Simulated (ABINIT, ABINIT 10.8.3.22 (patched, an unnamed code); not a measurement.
**AlN (F-43m): one start, several treatments of the self-energy**

Aim: compare treatments of exchange, screening and correlation for the gap of AlN (F-43m).

Main program and level: ABINIT 10.8.3.22 (patched build); PBE and many-body steps on it, plane waves.

**1. The starting structure**

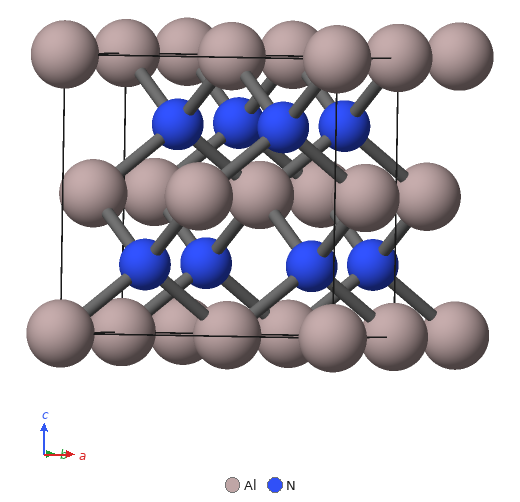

The starting structure, seen slightly off an axis (aluminium light grey, nitrogen blue). 1×2×1 cells are drawn. This picture shows the conventional cell, with its axes. Bonds to atoms that aren't drawn are left out. Some periodic images of atoms are drawn too.

The cell and positions are those that the Materials Project relaxed with its own functionals (PBE, PBE+U or r2SCAN), kept fixed. This is not the form that AlN usually takes at ambient conditions.

**2. Empty states on the mesh, 6×6×6 mesh, 72 bands**

This step: ABINIT 10.8.3.22 (patched build); DFT, PBE, plane waves, norm-conserving pseudopotentials.

The sums over transitions need many empty states on a uniform mesh; this step solves for them.

run.abi

```
acell 3*1.0 Angstrom
rprim 
  -0.000000000000 2.183993559600 2.183993559600
  2.183993559600 -0.000000000000 2.183993559600
  2.183993559600 2.183993559600 -0.000000000000
ntypat 2
znucl 13 7
natom 2
typat 1 2
xred 
  0.000000000000 0.000000000000 0.000000000000
  0.750000000000 0.750000000000 0.750000000000
pp_dirpath "pseudos"
pseudos "Al.upf, N.upf"
ecut 36
ngkpt 6 6 6
nshiftk 1
shiftk 0 0 0
kptopt 1
chksymbreak 0
iscf -2
irdden 1
istwfk *1
nband 72
nbdbuf 6
tolwfr 1e-09
nstep 60
prtvol 0
indata_prefix "in"
outdata_prefix "out"
tmpdata_prefix "tmp"
```

Command:

```console
$ abinit run.abi > log
```

Numbers of over 12 decimals in the logs are rounded to 6 here.

The log of the run:

```text
.Version 10.8.3.22 of ABINIT. v10.8.2 released Aug 2026.

 Symmetries : space group F-4 3 m (#216); Bravais cF (face-center cubic)
[... echo of the input left out ...]
== DATASET  1 ==================================================================
-   mpi_nproc: 1, omp_nthreads: -1 (-1 if OMP is not activated)

--- !DatasetInfo
iteration_state: {dtset: 1, }
dimensions: {natom: 2, nkpt: 16, mband: 72, nsppol: 1, nspinor: 1, nspden: 1, mpw: 1464, }
cutoff_energies: {ecut:  36.0, pawecutdg:  -1.0, }
[...]
3.32521    3.32521    4.00716    4.00716    4.00716    4.01306    4.14161    4.14161
   4.40198    4.40198    4.40198    4.50451    4.67969    4.68073    4.69915    4.69915
 prteigrs : prtvol=0 or 1, do not print more k-points.

== END DATASET(S) ==============================================================
================================================================================

 -outvars: echo values of variables after computation  --------
            nband          72
             nkpt          16
          spgroup         216
 [... the other variables as echoed above ...]

 Calculation completed.
```

It took 38 s on 1 MPI rank of Intel Xeon Platinum 8259CL at 2.50GHz (Skylake/Cascade Lake), shared host; peak memory 0.08 GiB.

This step gave:

```yaml
gap: 3.325 eV
k_of_the_valence_top: 0, 0, 0
k_of_the_conduction_bottom: 0.5, 0.5, 0
least_direct_gap: 4.192 eV
k_points_computed: 16
lowest_point_of_the_top_converged_band_above_the_valence_top: 106.1802 eV
```

On this mesh the gap is 3.325 eV.

The density comes from a self-consistent run that is not shown.

**3. Screening, 6×6×6 mesh, 29 bands, screening to 141.5 eV**

The RPA dielectric matrix is built and inverted for each q.

This step: RPA screening on PBE, plane waves, norm-conserving pseudopotentials.

Changes to run.abi since step 2:

```diff
@@ -20,10 +20,11 @@
 chksymbreak 0
-iscf -2
-irdden 1
 istwfk *1
-nband 72
-nbdbuf 6
-tolwfr 1e-09
-nstep 60
-prtvol 0
+occopt 1
+irdwfk 1
+optdriver 3
+nband 29
+ecuteps 5.2
+inclvkb 2
+awtr 1
+symchi 1
 indata_prefix "in"
```

Command:

```console
$ abinit run.abi > log
```

The log of the run:

```text
.Version 10.8.3.22 of ABINIT. v10.8.2 released Aug 2026.

 Symmetries : space group F-4 3 m (#216); Bravais cF (face-center cubic)
[... echo of the input left out ...]
== DATASET  1 ==================================================================
-   mpi_nproc: 1, omp_nthreads: -1 (-1 if OMP is not activated)

--- !DatasetInfo
iteration_state: {dtset: 1, }
dimensions: {natom: 2, nkpt: 16, mband: 29, nsppol: 1, nspinor: 1, nspden: 1, mpw: 1464, }
cutoff_energies: {ecut:  36.0, pawecutdg:  -1.0, }
electrons: {nelect:   8.00000000E+00, charge:   0.00000000E+00, occopt:   1.00000000E+00, tsmear:   1.00000000E-02, }

 SCREENING: Calculation of the susceptibility and dielectric matrices

 Based on a program developped by R.W. Godby, V. Olevano, G. Onida, and L. Reining.
 Incorporated in ABINIT by V. Olevano, G.-M. Rignanese, and M. Torrent.
.Using double precision arithmetic ; gwpc =  8

[... cell and pseudopotentials left out ...]
--------------------------------------------------------------------------------

 ==== K-mesh for the wavefunctions ====
 Number of points in the irreducible wedge :    16
[... list of points left out ...]
 Together with 24 symmetry operations and time-reversal symmetry
 yields   216 points in the full Brillouin Zone.

 ==== Q-mesh for the screening function ====
 Number of points in the irreducible wedge :    16
[... list of points left out ...]
 Together with 24 symmetry operations and time-reversal symmetry
 yields   216 points in the full Brillouin Zone.

 setmesh: FFT mesh size selected  =    24x   24x   24
          total number of points  =        13824

 vcoul_init : cutoff-mode = AUXILIARY_FUNCTION
 q-points for optical limit:   1
     1)      0.000010    0.000020    0.000030

- screening: taking advantage of time-reversal symmetry
- Maximum band index for partially occupied states nbvw = 4
- Remaining bands to be divided among processors   nbcw = 25
- Number of bands treated by each node ~25

 Number of electrons calculated from density =    8.0000; Expected =    8.0000
 average of density, n =  0.056900
 r_s =    1.6129
 omega_plasma =   23.0097 [eV]

 calculating chi0 at frequencies [eV] :
  1    0.000000E+00    0.000000E+00
  2    0.000000E+00    2.300966E+01

--------------------------------------------------------------------------------
  q-point number  1        q = ( 0.000000, 0.000000, 0.000000) [r.l.u.]
--------------------------------------------------------------------------------
[... chi0 elements left out ...]
 For q-point:  0.000010 0.000020 0.000030
  dielectric constant =   4.3687
  dielectric constant without local fields =   4.7931

  Average fulfillment of the sum rule on Im[epsilon] for q-point    1 :     55.30  [%]
[... wings left out ...]
  q-point number  2        q = ( 0.166667, 0.000000, 0.000000) [r.l.u.]
--------------------------------------------------------------------------------
[... chi0 elements left out ...]
  Average fulfillment of the sum rule on Im[epsilon] for q-point    2 :     82.16  [%]

 [... 14 further q-points ...]
```

Run time: 31 s. Hardware: 1 MPI rank; peak memory 0.18 GiB.

This step gave:

```yaml
eps_infinity_with_local_fields_on_this_mesh_along_the_program_s_q_direction: 4.369
the_same_without_local_fields: 4.793
plasma_frequency: 23.01 eV
plane_waves_in_the_screening_matrix: 65
```

Local fields lower ε∞ by 9 %.

**4. G0W0, Godby-Needs plasmon pole**

The self-energy is evaluated for the states that the input lists, and the levels follow from it, in one-shot runs by the linearised quasiparticle equation.

This step: G0W0 on PBE, plane waves, norm-conserving pseudopotentials.

Changes to run.abi since step 3:

```diff
@@ -23,8 +23,17 @@
 irdwfk 1
-optdriver 3
+optdriver 4
 nband 29
+gwcalctyp 0
+ecutsigx 36
+symsigma 1
+nkptgw 2
+kptgw 
+  0.0000000000 0.0000000000 0.0000000000
+  0.5000000000 0.5000000000 0.0000000000
+bdgw 
+  2 8
+  3 6
 ecuteps 5.2
-inclvkb 2
-awtr 1
-symchi 1
+irdscr 1
+ppmodel 1
 indata_prefix "in"
```

Command:

```console
$ abinit run.abi > log
```

The log of the run:

```text
.Version 10.8.3.22 of ABINIT. v10.8.2 released Aug 2026.

 Symmetries : space group F-4 3 m (#216); Bravais cF (face-center cubic)
[... echo of the input left out ...]
== DATASET  1 ==================================================================
-   mpi_nproc: 1, omp_nthreads: -1 (-1 if OMP is not activated)

--- !DatasetInfo
iteration_state: {dtset: 1, }
dimensions: {natom: 2, nkpt: 16, mband: 29, nsppol: 1, nspinor: 1, nspden: 1, mpw: 1464, }
cutoff_energies: {ecut:  36.0, pawecutdg:  -1.0, }
electrons: {nelect:   8.00000000E+00, charge:   0.00000000E+00, occopt:   1.00000000E+00, tsmear:   1.00000000E-02, }

 SIGMA: Calculation of the GW corrections

 Based on a program developped by R.W. Godby, V. Olevano, G. Onida, and L. Reining.
 Incorporated in ABINIT by V. Olevano, G.-M. Rignanese, and M. Torrent.
.Using double precision arithmetic ; gwpc =  8

[... cell and pseudopotentials left out ...]
--------------------------------------------------------------------------------

 ==== K-mesh for the wavefunctions ====
 Number of points in the irreducible wedge :    16
[... list of points left out ...]
 Together with 24 symmetry operations and time-reversal symmetry
 yields   216 points in the full Brillouin Zone.

 ==== Q-mesh for screening function ====
 Number of points in the irreducible wedge :    16
[... list of points left out ...]
 Together with 24 symmetry operations and time-reversal symmetry
 yields   216 points in the full Brillouin Zone.

 vcoul_init : cutoff-mode = AUXILIARY_FUNCTION
 q-points for optical limit:   1
     1)      0.000010    0.000020    0.000030
 setmesh: FFT mesh size selected  =    32x   32x   32
          total number of points  =        32768

 Number of electrons calculated from density =    8.0000; Expected =    8.0000
 average of density, n =  0.056900
 r_s =    1.6129
 omega_plasma =   23.0097 [eV]

 === KS Band Gaps ===
  >>>> For spin  1
   Minimum direct gap =   4.1921 [eV], located at k-point      :   0.0000  0.0000  0.0000
   Fundamental gap    =   3.3248 [eV], Top of valence bands at :   0.0000  0.0000  0.0000
                                       Bottom of conduction at :   0.5000  0.5000  0.0000
 SIGMA fundamental parameters:
 PLASMON POLE MODEL  1
 number of plane-waves for SigmaX                 1459
 number of plane-waves for SigmaC and W             65
 number of plane-waves for wavefunctions          1459
 number of bands                                    29
 number of independent spin polarizations            1
 number of spinorial components                      1
 number of k-points in IBZ                          16
 number of q-points in IBZ                          16
 number of symmetry operations                      24
 number of k-points in BZ                          216
 number of q-points in BZ                          216
 number of frequencies for dSigma/dE                 9
 frequency step for dSigma/dE [eV]                0.25
 number of omega for Sigma on real axis              0
 max omega for Sigma on real axis  [eV]           0.00
 zcut for avoiding poles [eV]                     0.10

 EPSILON^-1 parameters (SCR file):
 dimension of the eps^-1 matrix on file             65
 dimension of the eps^-1 matrix used                65
 number of plane-waves for wavefunctions          1459
 number of bands                                    29
 number of q-points in IBZ                          16
 number of frequencies                               2
 number of real frequencies                          1
 number of imag frequencies                          1

 matrix elements of self-energy operator (all in [eV])

 Perturbative Calculation

--- !SelfEnergy_ee
iteration_state: {dtset: 1, }
kpoint     : [   0.000,    0.000,    0.000, ]
spin       : 1
KS_gap     :    4.192
QP_gap     :    5.440
Delta_QP_KS:    1.248
data: !SigmaeeData |
     Band     E0 <VxcDFT>   SigX SigC(E0)      Z dSigC/dE  Sig(E)    E-E0       E
        2   5.159 -16.959 -20.996   3.530   0.791  -0.264 -17.360  -0.400   4.758
        3   5.159 -16.959 -20.996   3.530   0.791  -0.264 -17.360  -0.400   4.758
        4   5.159 -16.959 -20.996   3.530   0.791  -0.264 -17.360  -0.400   4.758
        5   9.351 -12.531  -8.056  -3.441   0.820  -0.220 -11.683   0.848  10.199
        6  17.748  -9.892  -4.092  -4.673   0.816  -0.226  -8.972   0.920  18.668
        7  17.748  -9.892  -4.092  -4.673   0.816  -0.226  -8.972   0.920  18.668
        8  17.748  -9.892  -4.092  -4.673   0.816  -0.226  -8.972   0.920  18.668

--- !SelfEnergy_ee
iteration_state: {dtset: 1, }
kpoint     : [   0.500,    0.500,    0.000, ]
spin       : 1
KS_gap     :    5.100
QP_gap     :    6.411
Delta_QP_KS:    1.311
data: !SigmaeeData |
     Band     E0 <VxcDFT>   SigX SigC(E0)      Z dSigC/dE  Sig(E)    E-E0       E
        3   3.383 -15.432 -20.146   3.746   0.786  -0.271 -16.193  -0.761   2.622
        4   3.383 -15.432 -20.146   3.746   0.786  -0.271 -16.193  -0.761   2.622
        5   8.483  -9.206  -5.016  -3.532   0.837  -0.195  -8.656   0.550   9.033
        6  13.810  -9.461  -4.383  -4.062   0.839  -0.192  -8.608   0.852  14.663

== END DATASET(S) ==============================================================
================================================================================

 -outvars: echo values of variables after computation  --------
           etotal      0.0000000000E+00
            nband          29
             nkpt          16
          spgroup         216
 [... the other variables as echoed above ...]

 Calculation completed.
```

It took 5.6 s on 1 MPI rank; peak memory 0.18 GiB.

This step gave:

| Quantity | Value |
| --- | --- |
| G0W0 gap on the points computed | 4.275 eV |
| starting gap on the mesh | 3.325 eV |
| k of the valence top | 0, 0, 0 |
| k of the conduction bottom | 0.5, 0.5, 0 |
| Z at the valence top | 0.791 |
| Z at the conduction bottom | 0.837 |
| least direct G0W0 gap on the computed points | 5.441 eV |

The gap on the mesh goes from 3.32 eV to 4.27 eV, a correction of +0.95 eV.

**5. G0W0, Hybertsen-Louie plasmon pole**

Changes to run.abi since step 4:

```diff
@@ -37,3 +37,3 @@
 irdscr 1
-ppmodel 1
+ppmodel 2
 indata_prefix "in"
```

Command:

```console
$ abinit run.abi > log
```

The log of the run:

```text
.Version 10.8.3.22 of ABINIT. v10.8.2 released Aug 2026.

 Symmetries : space group F-4 3 m (#216); Bravais cF (face-center cubic)
[... echo of the input left out ...]
== DATASET  1 ==================================================================
-   mpi_nproc: 1, omp_nthreads: -1 (-1 if OMP is not activated)

--- !DatasetInfo
iteration_state: {dtset: 1, }
dimensions: {natom: 2, nkpt: 16, mband: 29, nsppol: 1, nspinor: 1, nspden: 1, mpw: 1464, }
cutoff_energies: {ecut:  36.0, pawecutdg:  -1.0, }
electrons: {nelect:   8.00000000E+00, charge:   0.00000000E+00, occopt:   1.00000000E+00, tsmear:   1.00000000E-02, }

 SIGMA: Calculation of the GW corrections

 Based on a program developped by R.W. Godby, V. Olevano, G. Onida, and L. Reining.
 Incorporated in ABINIT by V. Olevano, G.-M. Rignanese, and M. Torrent.
.Using double precision arithmetic ; gwpc =  8

[... cell and pseudopotentials left out ...]
--------------------------------------------------------------------------------

 ==== K-mesh for the wavefunctions ====
 Number of points in the irreducible wedge :    16
[... list of points left out ...]
 Together with 24 symmetry operations and time-reversal symmetry
 yields   216 points in the full Brillouin Zone.

 ==== Q-mesh for screening function ====
 Number of points in the irreducible wedge :    16
[... list of points left out ...]
 Together with 24 symmetry operations and time-reversal symmetry
 yields   216 points in the full Brillouin Zone.

 vcoul_init : cutoff-mode = AUXILIARY_FUNCTION
 q-points for optical limit:   1
     1)      0.000010    0.000020    0.000030
 setmesh: FFT mesh size selected  =    32x   32x   32
          total number of points  =        32768

 Number of electrons calculated from density =    8.0000; Expected =    8.0000
[...]
number of omega for Sigma on real axis              0
 max omega for Sigma on real axis  [eV]           0.00
 zcut for avoiding poles [eV]                     0.10

 EPSILON^-1 parameters (SCR file):
 dimension of the eps^-1 matrix on file             65
 dimension of the eps^-1 matrix used                65
 number of plane-waves for wavefunctions          1459
 number of bands                                    29
 number of q-points in IBZ                          16
 number of frequencies                               2
 number of real frequencies                          1
 number of imag frequencies                          1

 matrix elements of self-energy operator (all in [eV])

 Perturbative Calculation

--- !SelfEnergy_ee
iteration_state: {dtset: 1, }
kpoint     : [   0.000,    0.000,    0.000, ]
spin       : 1
KS_gap     :    4.192
QP_gap     :    5.440
Delta_QP_KS:    1.248
data: !SigmaeeData |
     Band     E0 <VxcDFT>   SigX SigC(E0)      Z dSigC/dE  Sig(E)    E-E0       E
        2   5.159 -16.959 -20.996   3.292   0.832  -0.202 -17.579  -0.620   4.539
        3   5.159 -16.959 -20.996   3.292   0.832  -0.202 -17.579  -0.620   4.539
        4   5.159 -16.959 -20.996   3.292   0.832  -0.202 -17.579  -0.620   4.539
[...]
--- !SelfEnergy_ee
iteration_state: {dtset: 1, }
kpoint     : [   0.500,    0.500,    0.000, ]
spin       : 1
KS_gap     :    5.100
QP_gap     :    6.534
Delta_QP_KS:    1.434
data: !SigmaeeData |
     Band     E0 <VxcDFT>   SigX SigC(E0)      Z dSigC/dE  Sig(E)    E-E0       E
[...]
5   8.483  -9.206  -5.016  -3.745   0.861  -0.161  -8.822   0.383   8.866
        6  13.810  -9.461  -4.383  -4.228   0.862  -0.159  -8.728   0.732  14.543

== END DATASET(S) ==============================================================
================================================================================

 -outvars: echo values of variables after computation  --------
           etotal      0.0000000000E+00
            nband          29
             nkpt          16
          spgroup         216
 [... the other variables as echoed above ...]

 Calculation completed.
```

It took 6.1 s on 1 MPI rank; peak memory 0.18 GiB.

Numbers from this step:

```
G0W0 gap on the points computed              : 4.327 eV
starting gap on the mesh                     : 3.325 eV
k of the valence top                         : 0, 0, 0
k of the conduction bottom                   : 0.5, 0.5, 0
Z at the valence top                         : 0.832
Z at the conduction bottom                   : 0.861
least direct G0W0 gap on the computed points : 5.440 eV
```

Against G0W0 in ABINIT (6×6×6 mesh, 29 bands, screening to 141.5 eV, Godby-Needs plasmon pole), the gap moves by +0.052 eV.

**6. G0W0, Engel-Farid plasmon pole**

Changes to run.abi since step 5:

```diff
@@ -37,3 +37,3 @@
 irdscr 1
-ppmodel 2
+ppmodel 4
 indata_prefix "in"
```

Command:

```console
$ abinit run.abi > log
```

The log of the run:

```text
.Version 10.8.3.22 of ABINIT. v10.8.2 released Aug 2026.

 Symmetries : space group F-4 3 m (#216); Bravais cF (face-center cubic)
[... echo of the input left out ...]
== DATASET  1 ==================================================================
-   mpi_nproc: 1, omp_nthreads: -1 (-1 if OMP is not activated)

--- !DatasetInfo
iteration_state: {dtset: 1, }
dimensions: {natom: 2, nkpt: 16, mband: 29, nsppol: 1, nspinor: 1, nspden: 1, mpw: 1464, }
cutoff_energies: {ecut:  36.0, pawecutdg:  -1.0, }
[...]
Band     E0 <VxcDFT>   SigX SigC(E0)      Z dSigC/dE  Sig(E)    E-E0       E
[...]
5   8.483  -9.206  -5.016  -3.680   0.848  -0.179  -8.774   0.432   8.915
        6  13.810  -9.461  -4.383  -4.179   0.851  -0.176  -8.696   0.764  14.575

== END DATASET(S) ==============================================================
================================================================================

 -outvars: echo values of variables after computation  --------
           etotal      0.0000000000E+00
            nband          29
             nkpt          16
          spgroup         216
 [... the other variables as echoed above ...]

 Calculation completed.
```

Elapsed: 4.4 s, on 1 MPI rank; peak memory 0.18 GiB.

This step gave:

* G0W0 gap on the points computed: 4.275 eV
* starting gap on the mesh: 3.325 eV
* k of the valence top: 0, 0, 0
* k of the conduction bottom: 0.5, 0.5, 0
* least direct G0W0 gap on the computed points: 5.472 eV

Against G0W0 in ABINIT (6×6×6 mesh, 29 bands, screening to 141.5 eV, Godby-Needs plasmon pole), the gap moves by +0.000 eV.

[end of part 1 of 2]

[Paths, hosts, dates, memory and timing lines, banners, echoed tables and standing remarks are left out of the program output.]

[Logs are printed without paths, hosts, clocks, repeated set-up lines and the standing remarks that a program may print on its own settings, such as how far it seeks lower states.]

[Runs of the session that timed out or met a known fault of the program may be left out.]

[Hosts, paths, dates, database ids (printed as entryN), source tags and the programs' standing remarks are cut or masked in the printed files.]

[G0W0 gaps are taken among the corrected bands and points alone; a level outside them can change the order at an edge.]

[Where the unnamed code stands beside ABINIT at settings called matched, ABINIT's density can come from a denser mesh and the files from another edition; pairs whose starting gaps differed by over 0.03 eV were left out, so agreement reads better than it is.]
